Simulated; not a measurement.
# Direct or indirect: Al2Se3 sheet (P-3m1)

```
CELL_PARAMETERS angstrom
3.69523 0.00100 0.00000
1.84675 3.20072 0.00000
0.00000 0.00000 21.02000
ATOMIC_POSITIONS crystal
Se 0.66603 0.66650 0.64320
Se 0.99919 0.99980 0.35680
Se 0.33261 0.33315 0.50000
Al 0.99936 0.99984 0.58466
Al 0.66585 0.66646 0.41534
```

Method: PBE, independent particles, without spin-orbit coupling, line width 0.05 eV (Gaussian). The band structure gives a fundamental gap of 0.76 eV. The spectrum of vertical transitions near the edge:

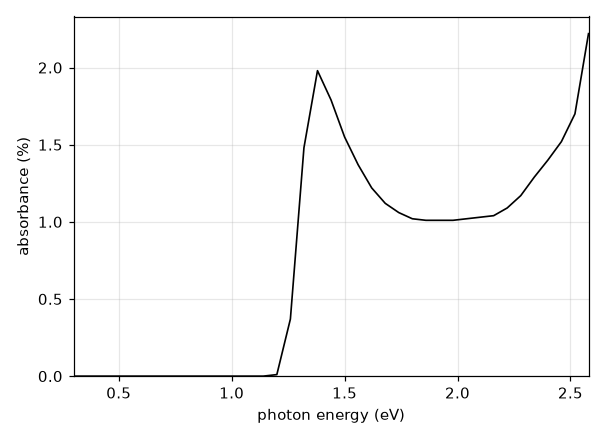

**Question.** Is the gap direct or indirect, and about where do vertical transitions set in?

**Answer.** Indirect, by the band path, whose least direct gap is 1.30 eV. The curves fit this: they stay near zero above 0.76 eV and rise only from about 1.3 eV, though a forbidden direct transition would look alike. Lines are broadened by 0.05 eV, which spreads the edge, and phonons, which would give weak absorption from the fundamental gap up, are left out.

Cells made by substitution are models, which may or may not match a known phase.

Run times and hardware (PBE, Al2Se3, 5 atoms, k-mesh 8×8×1, cutoff 420 eV), all on 4 threads of AMD EPYC 9R14 (Zen 4), shared host:

| run | dense mesh | wall time |
| --- | --- | --- |
| cell relaxation | – | 18 s |
| SCF and bands | – | 4.3 s |
| SCF and optical response | 12×12×1 | 62 s |

[Logs are printed without paths, hosts, clocks, repeated set-up lines and the standing remarks that a program may print on its own settings, such as how far it seeks lower states.]
